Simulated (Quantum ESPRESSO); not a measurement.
# How KF (Fm-3m) screens a charge (Quantum ESPRESSO)

Aim: the relaxed cell of KF (Fm-3m) and its electronic and static dielectric tensors, which screen a charged defect from its periodic copies.

Main program and level: Quantum ESPRESSO 7.5; Quantum ESPRESSO plane-wave DFT, PBEsol, GBRV 1.5 PBEsol potentials.

## (1) Set-up

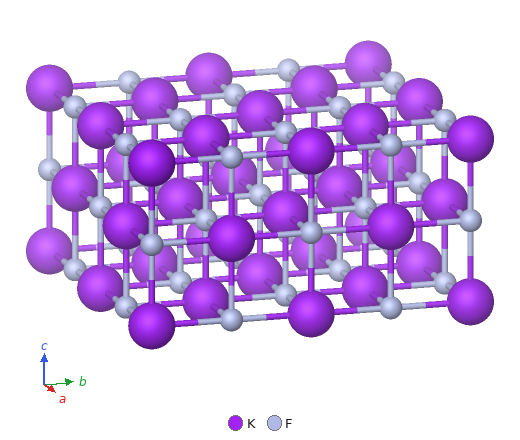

The starting structure, seen slightly off an axis (potassium purple, fluorine light blue). 2×2×1 cells are drawn. This picture shows the conventional cell, with its axes. Some periodic images of atoms are drawn too.

## (2) Relaxing cell and atoms

Linear response needs a structure at rest, so cell and atoms are relaxed first, and a last SCF run takes the basis of the final cell.

The input, pw.in:

```
&CONTROL
  calculation = 'vc-relax'
  prefix = 'pwscf'
  outdir = './tmp'
  pseudo_dir = './pseudo'
  tprnfor = .true.
  tstress = .true.
  disk_io = 'low'
  nstep = 70
  forc_conv_thr = 0.00019
  etot_conv_thr = 0.0001
/
&SYSTEM
  ibrav = 0
  A = 3.75390743
  nat = 2
  ntyp = 2
  ecutwfc = 40
  ecutrho = 324
  nbnd = 12
  occupations = 'fixed'
/
&ELECTRONS
  conv_thr = 2d-09
  electron_maxstep = 100
  mixing_beta = 0.5
/
&IONS
  ion_dynamics = 'bfgs'
/
&CELL
  press_conv_thr = 0.3
/
ATOMIC_SPECIES
K     39.0983 k_pbesol_v1.4.uspp.F.UPF
F     18.9984 f_pbesol_v1.4.uspp.F.UPF
CELL_PARAMETERS alat
   0.0000000000    0.7071067813    0.7071067813
   0.7071067813    0.0000000000    0.7071067813
   0.7071067813    0.7071067813    0.0000000000
ATOMIC_POSITIONS alat
K      0.0000000000    0.0000000000    0.0000000000
F      0.7071067813    0.7071067813    0.7071067813
K_POINTS automatic
9 9 9 0 0 0
```

Started as:

```bash
> OMP_NUM_THREADS=1 mpirun -n 4 pw.x -nk 4 -in pw.in > pw.out
```

What it wrote:

```text
[shortened: banners, details of potentials and solvers, and blank lines are left out]
     Message from routine setup:
     using ibrav=0 with symmetry is DISCOURAGED, use correct ibrav instead
     K-points division:     npool     =       4
     G-vector sticks info
     bravais-lattice index     =            0
     lattice parameter (alat)  =       7.0939  a.u.
     unit-cell volume          =     252.4250 (a.u.)^3
     number of atoms/cell      =            2
     number of atomic types    =            2
     number of electrons       =        16.00
     number of Kohn-Sham states=           12
     kinetic-energy cutoff     =      40.0000  Ry
     charge density cutoff     =     324.0000  Ry
     scf convergence threshold =      2.0E-09
     mixing beta               =       0.5000
     number of iterations used =            8  plain     mixing
     energy convergence thresh.=      1.0E-04
     force convergence thresh. =      1.9E-04
     press convergence thresh. =      3.0E-01
     Exchange-correlation= SLA  PW   PSX  PSC
                           (   1   4  10   8   0   0   0)
     nstep                     =           70
     crystal axes: (cart. coord. in units of alat)
               a(1) = (   0.000000   0.707107   0.707107 )
               a(2) = (   0.707107   0.000000   0.707107 )
               a(3) = (   0.707107   0.707107   0.000000 )
     PseudoPot. # 1 for K  read from file:
     k_pbesol_v1.4.uspp.F.UPF
     Pseudo is Ultrasoft + core correction, Zval =  9.0
[...]
PseudoPot. # 2 for F  read from file:
     f_pbesol_v1.4.uspp.F.UPF
     Pseudo is Ultrasoft, Zval =  7.0
     atomic species   valence    mass     pseudopotential
     K                 9.00    39.09830     K ( 1.00)
     F                 7.00    18.99840     F ( 1.00)
     48 Sym. Ops., with inversion, found
     site n.     atom                  positions (alat units)
         1        K      tau(   1) = (   0.0000000   0.0000000   0.0000000  )
         2        F      tau(   2) = (   0.7071068   0.7071068   0.7071068  )
     number of k points=    35
                       cart. coord. in units 2pi/alat
        k(    1) = (   0.0000000   0.0000000   0.0000000), wk =   0.0027435
        k(    2) = (   0.0785674   0.0785674  -0.0785674), wk =   0.0219479
[...]
Dense  grid:    24933 G-vectors     FFT dimensions: (  45,  45,  45)
     Smooth grid:     8609 G-vectors     FFT dimensions: (  30,  30,  30)
     starting charge      15.4963, renormalised to      16.0000
     Self-consistent Calculation
     iteration #  1     ecut=    40.00 Ry     beta= 0.50
     total energy              =    -105.64689022 Ry
     estimated scf accuracy    <       0.12174937 Ry
     iteration #  2     ecut=    40.00 Ry     beta= 0.50
[...]
total energy              =    -105.67352833 Ry
     estimated scf accuracy    <       0.00000001 Ry
     iteration # 10     ecut=    40.00 Ry     beta= 0.50
[...]
k = 0.0000 0.0000 0.0000 (  1067 PWs)   bands (ev):
   -24.3689 -16.9961  -7.6575  -7.6575  -7.6575   1.5431   1.5431   1.5431
     7.6799  12.2430  12.2430  12.2430
          k = 0.0786 0.0786-0.0786 (  1067 PWs)   bands (ev):
   -24.3565 -17.0079  -7.6922  -7.6622  -7.6622   1.4239   1.4978   1.4978
     8.0343  12.0261  12.4132  12.4133
     [... the bands of further k-points are left out ...]
     highest occupied, lowest unoccupied level (ev):     1.5431    7.6799
!    total energy              =    -105.67352834 Ry
     estimated scf accuracy    <          1.0E-10 Ry
[...]
convergence has been achieved in  10 iterations
     Forces acting on atoms (cartesian axes, Ry/au):
     atom    1 type  1   force =    -0.00000000   -0.00000000    0.00000000
     atom    2 type  2   force =     0.00000000    0.00000000   -0.00000000
     Total force =     0.000000     Total SCF correction =     0.000000
          total   stress  (Ry/bohr**3)                   (kbar)     P=      -13.18
  -0.00008961  -0.00000000   0.00000000          -13.18       -0.00        0.00
  -0.00000000  -0.00008961   0.00000000           -0.00      -13.18        0.00
[...]
number of scf cycles    =   1
     number of bfgs steps    =   0
     enthalpy           new  =    -105.6735283367 Ry
     new trust radius        =       0.0071188793 bohr
[...]
new unit-cell volume =    250.73219 a.u.^3 (    37.15468 Ang^3 )
[...]
CELL_PARAMETERS (alat=  7.09385694)
   0.000000000   0.705522616   0.705522616
   0.705522616  -0.000000000   0.705522616
[...]
ATOMIC_POSITIONS (alat)
K               -0.0000000000       -0.0000000000        0.0000000000
F                0.7055226160        0.7055226160        0.7055226160
[...]
Self-consistent Calculation
[...]
k = 0.0000 0.0000 0.0000 (  1067 PWs)   bands (ev):
[...]
k = 0.0790 0.0790-0.0790 (  1067 PWs)   bands (ev):
[...]
[... the bands of further k-points are left out ...]
     highest occupied, lowest unoccupied level (ev):     1.6635    7.8869
!    total energy              =    -105.67380797 Ry
[...]
convergence has been achieved in   6 iterations
     Forces acting on atoms (cartesian axes, Ry/au):
[...]
Total force =     0.000000     Total SCF correction =     0.000000
          total   stress  (Ry/bohr**3)                   (kbar)     P=       -6.22
[...]
number of scf cycles    =   3
     number of bfgs steps    =   2
     enthalpy           old  =    -105.6736644060 Ry
     enthalpy           new  =    -105.6738079686 Ry
     CASE: enthalpy          _new < enthalpy          _old
     new trust radius        =       0.0154391463 bohr
[...]
new unit-cell volume =    244.57655 a.u.^3 (    36.24251 Ang^3 )
[...]
CELL_PARAMETERS (alat=  7.09385694)
[...]
ATOMIC_POSITIONS (alat)
[...]
Self-consistent Calculation
[...]
c_bands:  1 eigenvalues not converged
     c_bands:  2 eigenvalues not converged
     c_bands:  2 eigenvalues not converged
     c_bands:  2 eigenvalues not converged
     c_bands:  2 eigenvalues not converged
     c_bands:  2 eigenvalues not converged
     c_bands:  3 eigenvalues not converged
     c_bands:  2 eigenvalues not converged
     c_bands:  2 eigenvalues not converged
[...]
End of self-consistent calculation
          k = 0.0000 0.0000 0.0000 (  1037 PWs)   bands (ev):
   -24.0575 -16.7844  -7.3193  -7.3193  -7.3193   1.7710   1.7710   1.7710
     8.0716  12.5527  12.5527  12.5527
          k = 0.0794 0.0794-0.0794 (  1028 PWs)   bands (ev):
   -24.0432 -16.7984  -7.3559  -7.3241  -7.3241   1.6464   1.7222   1.7222
     8.4359  12.3344  12.7291  12.7291
     [... the bands of further k-points are left out ...]
     highest occupied, lowest unoccupied level (ev):     1.7710    8.0716
!    total energy              =    -105.67324664 Ry
[...]
The total energy is the sum of the following terms:
     one-electron contribution =     -41.82509159 Ry
     hartree contribution      =      28.30272905 Ry
     xc contribution           =     -18.27894497 Ry
     ewald contribution        =     -73.87193913 Ry
     convergence has been achieved in  13 iterations
     Forces acting on atoms (cartesian axes, Ry/au):
     atom    1 type  1   force =     0.00000000   -0.00000000   -0.00000000
     atom    2 type  2   force =     0.00000000    0.00000000    0.00000000
     Total force =     0.000000     Total SCF correction =     0.000000
          total   stress  (Ry/bohr**3)                   (kbar)     P=       -2.38
  -0.00001620   0.00000000  -0.00000000           -2.38        0.00       -0.00
   0.00000000  -0.00001620   0.00000000            0.00       -2.38        0.00
[...]
JOB DONE.
```

Elapsed: 16 s, on 4 MPI ranks of Arm Neoverse V1, shared host; peak memory 0.31 GiB; 65 s of CPU time.

The volume goes from 37.41 to 36.24 Å³, a change of -3.1 %.

## (3) Response to a field and to displacements

After an SCF run on the relaxed cell, ph.x solves the response to a uniform field (electronic tensor, Born charges) and to each displacement at the zone centre; dynmat.x imposes the sum rule and adds the polar modes' share, which gives the static tensor.

The input, pw.in:

```
&CONTROL
  calculation = 'scf'
  prefix = 'pwscf'
  outdir = './tmp'
  pseudo_dir = './pseudo'
  tprnfor = .true.
  disk_io = 'low'
/
&SYSTEM
  ibrav = 0
  A = 3.71459158
  nat = 2
  ntyp = 2
  ecutwfc = 40
  ecutrho = 324
  nbnd = 12
  occupations = 'fixed'
/
&ELECTRONS
  conv_thr = 2d-09
  electron_maxstep = 100
  mixing_beta = 0.5
/
ATOMIC_SPECIES
K     39.0983 k_pbesol_v1.4.uspp.F.UPF
F     18.9984 f_pbesol_v1.4.uspp.F.UPF
CELL_PARAMETERS alat
   0.0000000000    0.7071067816    0.7071067816
   0.7071067816    0.0000000000    0.7071067816
   0.7071067816    0.7071067816    0.0000000000
ATOMIC_POSITIONS alat
K      0.0000000000    0.0000000000    0.0000000000
F      0.7071067816    0.7071067816    0.7071067816
K_POINTS automatic
8 8 8 0 0 0
```

The input, ph.in:

```
dielectric tensors
&INPUTPH
  prefix = 'pwscf'
  outdir = './tmp'
  tr2_ph = 1d-15
  epsil = .true.
  trans = .true.
  fildyn = 'dyn'
  alpha_mix(1) = 0.5
/
0.0 0.0 0.0
```

The input, dynmat.in:

```
&INPUT
  fildyn = 'dyn'
  asr = 'crystal'
  lperm = .true.
/
```

Started as:

```bash
> OMP_NUM_THREADS=1 mpirun -n 4 pw.x -nk 4 -in pw.in > pw.out
> OMP_NUM_THREADS=1 mpirun -n 4 ph.x -nk 4 -in ph.in > ph.out
> OMP_NUM_THREADS=1 dynmat.x -in dynmat.in > dynmat.out
```

What it wrote:

```text
[shortened: banners, details of potentials and solvers, and blank lines are left out]
[banner, memory and clock lines left out]
     ./tmp/pwscf.save/
     IMPORTANT: XC functional enforced from input :
     Exchange-correlation= PBESOL
                           (   1   4  10   8   0   0   0)
     Any further DFT definition will be discarded
     Please, verify this is what you really want
     G-vector sticks info
     Number and degeneracy of irreps per q-point
       N         xq(1)         xq(2)         xq(3)   N irreps
       1   0.000000000   0.000000000   0.000000000       2
        3   3
     Calculation of q =    0.0000000   0.0000000   0.0000000
     dielectric tensors
     bravais-lattice index     =            0
     lattice parameter (alat)  =       7.0196  a.u.
     unit-cell volume          =     244.5765 (a.u.)^3
     number of atoms/cell      =            2
     number of atomic types    =            2
     kinetic-energy cut-off    =      40.0000  Ry
     charge density cut-off    =     324.0000  Ry
     convergence threshold     =      1.0E-15
     beta                      =       0.5000
     number of iterations used =            4
     Exchange-correlation= PBESOL
                           (   1   4  10   8   0   0   0)
     crystal axes: (cart. coord. in units of alat)
               a(1) = (  0.0000  0.7071  0.7071 )
               a(2) = (  0.7071  0.0000  0.7071 )
               a(3) = (  0.7071  0.7071  0.0000 )
     Atoms inside the unit cell:
     site n.  atom      mass           positions (alat units)
        1  K      39.0983   tau(    1) = (    0.00000    0.00000    0.00000  )
        2  F      18.9984   tau(    2) = (    0.70711    0.70711    0.70711  )
     Computing dynamical matrix for
                    q = (   0.0000000   0.0000000   0.0000000 )
     49 Sym.Ops. (with q -> -q+G )
     G cutoff =  404.3944  (  24045 G-vectors)     FFT grid: ( 45, 45, 45)
     G cutoff =  199.7009  (   8363 G-vectors)  smooth grid: ( 30, 30, 30)
     number of k points=    29
                       cart. coord. in units 2pi/alat
        k(    1) = (   0.0000000   0.0000000   0.0000000), wk =   0.0039062
        k(    2) = (   0.0883883   0.0883883  -0.0883883), wk =   0.0312500
[...]
PseudoPot. # 1 for K  read from file:
     k_pbesol_v1.4.uspp.F.UPF
     Pseudo is Ultrasoft + core correction, Zval =  9.0
[...]
PseudoPot. # 2 for F  read from file:
     f_pbesol_v1.4.uspp.F.UPF
     Pseudo is Ultrasoft, Zval =  7.0
     Mode symmetry, O_h (m-3m)  point group:
     Electric field:
     Dielectric constant
     Born effective charges as d Force / d E
     Atomic displacements:
     There are    2 irreducible representations
     Representation     1      3 modes -  To be done
     Representation     2      3 modes -  To be done
     Alpha used in Ewald sum =   2.8000
     Electric Fields Calculation
      thresh= 1.000E-02 alpha_mix =  0.500 |ddv_scf|^2 =  3.023E-08
      thresh= 1.739E-05 alpha_mix =  0.500 |ddv_scf|^2 =  2.350E-09
      thresh= 4.848E-06 alpha_mix =  0.500 |ddv_scf|^2 =  4.852E-10
      thresh= 2.203E-06 alpha_mix =  0.500 |ddv_scf|^2 =  1.016E-11
      thresh= 3.188E-07 alpha_mix =  0.500 |ddv_scf|^2 =  5.516E-14
      thresh= 2.349E-08 alpha_mix =  0.500 |ddv_scf|^2 =  2.136E-15
      thresh= 4.622E-09 alpha_mix =  0.500 |ddv_scf|^2 =  1.054E-16
     End of electric fields calculation
          Dielectric constant in cartesian axis
          (       2.038659863      -0.000000000      -0.000000000 )
          (      -0.000000000       2.038659863       0.000000000 )
          (       0.000000000       0.000000000       2.038659863 )
          Effective charges (d Force / dE) in cartesian axis without acoustic sum rule applied (asr)
           atom    1  K     Mean Z*:        1.13230
      Ex  (        1.13230       -0.00000        0.00000 )
      Ey  (       -0.00000        1.13230        0.00000 )
      Ez  (        0.00000        0.00000        1.13230 )
           atom    2  F     Mean Z*:       -1.14053
      Ex  (       -1.14053       -0.00000       -0.00000 )
      Ey  (       -0.00000       -1.14053       -0.00000 )
      Ez  (       -0.00000       -0.00000       -1.14053 )
          Effective charges Sum: Mean:       -0.00822
             -0.00822       -0.00000        0.00000
             -0.00000       -0.00822        0.00000
[...]
Effective charges (d Force / dE) in cartesian axis with asr applied:
           atom    1  K     Mean Z*:        1.13642
      E*x (        1.13642       -0.00000        0.00000 )
      E*y (        0.00000        1.13642        0.00000 )
      E*z (        0.00000        0.00000        1.13642 )
           atom    2  F     Mean Z*:       -1.13642
      E*x (       -1.13642        0.00000       -0.00000 )
      E*y (       -0.00000       -1.13642       -0.00000 )
      E*z (       -0.00000       -0.00000       -1.13642 )
     Representation #   1 modes #   1   2   3
     Self-consistent Calculation
[...]
Self-consistent Calculation
      thresh= 1.000E-02 alpha_mix =  0.500 |ddv_scf|^2 =  6.201E-07
      thresh= 7.875E-05 alpha_mix =  0.500 |ddv_scf|^2 =  2.720E-09
      thresh= 5.216E-06 alpha_mix =  0.500 |ddv_scf|^2 =  2.375E-10
      thresh= 1.541E-06 alpha_mix =  0.500 |ddv_scf|^2 =  1.160E-12
      thresh= 1.077E-07 alpha_mix =  0.500 |ddv_scf|^2 =  1.384E-14
      thresh= 1.177E-08 alpha_mix =  0.500 |ddv_scf|^2 =  1.266E-15
      thresh= 3.558E-09 alpha_mix =  0.500 |ddv_scf|^2 =  1.010E-17
     End of self-consistent calculation
     Convergence has been achieved
     Number of q in the star =    1
     List of q in the star:
          1   0.000000000   0.000000000   0.000000000
          Dielectric constant in cartesian axis
          (       2.038659863      -0.000000000      -0.000000000 )
          (      -0.000000000       2.038659863       0.000000000 )
          (       0.000000000       0.000000000       2.038659863 )
          Effective charges (d Force / dE) in cartesian axis without acoustic sum rule applied (asr)
           atom    1  K     Mean Z*:        1.13230
      Ex  (        1.13230       -0.00000        0.00000 )
      Ey  (       -0.00000        1.13230        0.00000 )
      Ez  (        0.00000        0.00000        1.13230 )
           atom    2  F     Mean Z*:       -1.14053
      Ex  (       -1.14053       -0.00000       -0.00000 )
      Ey  (       -0.00000       -1.14053       -0.00000 )
      Ez  (       -0.00000       -0.00000       -1.14053 )
          Effective charges Sum: Mean:       -0.00822
             -0.00822       -0.00000        0.00000
             -0.00000       -0.00822        0.00000
[...]
Effective charges (d Force / dE) in cartesian axis with asr applied:
           atom    1  K     Mean Z*:        1.13642
      E*x (        1.13642       -0.00000        0.00000 )
      E*y (        0.00000        1.13642        0.00000 )
      E*z (        0.00000        0.00000        1.13642 )
           atom    2  F     Mean Z*:       -1.13642
      E*x (       -1.13642        0.00000       -0.00000 )
      E*y (       -0.00000       -1.13642       -0.00000 )
      E*z (       -0.00000       -0.00000       -1.13642 )
     Diagonalizing the dynamical matrix
     q = (    0.000000000   0.000000000   0.000000000 )
 **************************************************************************
     freq (    1) =      -0.331687 [THz] =     -11.063871 [cm-1]
     freq (    2) =      -0.331687 [THz] =     -11.063871 [cm-1]
     freq (    3) =      -0.331687 [THz] =     -11.063871 [cm-1]
     freq (    4) =       5.812697 [THz] =     193.890701 [cm-1]
     freq (    5) =       5.812697 [THz] =     193.890701 [cm-1]
     freq (    6) =       5.812697 [THz] =     193.890701 [cm-1]
 **************************************************************************
     Mode symmetry, O_h (m-3m)  point group:
     freq (   1-   3) =        -11.1  [cm-1]   --> T_1u G_15  G_4- I
     freq (   4-   6) =        193.9  [cm-1]   --> T_1u G_15  G_4- I
     INITIALIZATION:
     DIELECTRIC CONSTANT AND EFFECTIVE CHARGES:
     DYNAMICAL MATRIX:
      Additional routines
```

Elapsed: 49 s, on 4 MPI ranks; peak memory 0.38 GiB; 3.2 min of CPU time.

dynmat.x ends with

```
# mode   [cm-1]    [THz]      IR
    1     -0.00   -0.0000    0.0000
    2     -0.00   -0.0000    0.0000
    3      0.00    0.0000    0.0000
    4    194.06    5.8179    2.3303
    5    194.06    5.8179    2.3303
    6    194.06    5.8179    2.3303

Electronic dielectric permittivity tensor (relative, adimensional)
         2.038660   -0.000000    0.000000
        -0.000000    2.038660    0.000000
        -0.000000    0.000000    2.038660

 ... with zone-center polar mode contributions
         5.680057    0.000000   -0.000000
         0.000000    5.680057   -0.000000
        -0.000000   -0.000000    5.680057
```

Electronic dielectric tensor:

```
2.04 0.00 0.00
0.00 2.04 0.00
0.00 0.00 2.04
```

Static dielectric tensor:

```
5.68 0.00 0.00
0.00 5.68 0.00
0.00 0.00 5.68
```

Optical modes at the zone centre without the long-range field (cm⁻¹): 194, 194, 194.

## (4) Summary of results

* electronic dielectric constant, mean: 2.04
* static dielectric constant, mean: 5.68
* lowest optical mode: 194 cm⁻¹
* highest optical mode without the long-range field: 194 cm⁻¹

In words: The electrons alone screen by 2.04 on average and the ions raise this to 5.68, so the ions give 64 % of the static constant. All optical modes are real, so the cell is stable against zone-centre distortions; other wavevectors weren't tested. Before the sum rule the lowest modes stood at -11 cm⁻¹, a measure of the numerical error of soft modes. A semilocal functional tends to give too large an electronic constant, the mesh wasn't converged for it, and all is harmonic and at 0 K.

[Logs are printed without paths, hosts, clocks, repeated set-up lines and the standing remarks that a program may print on its own settings, such as how far it seeks lower states.]

[Hosts, paths, dates, database ids (printed as entryN), source tags and the programs' standing remarks are cut or masked in the printed files.]
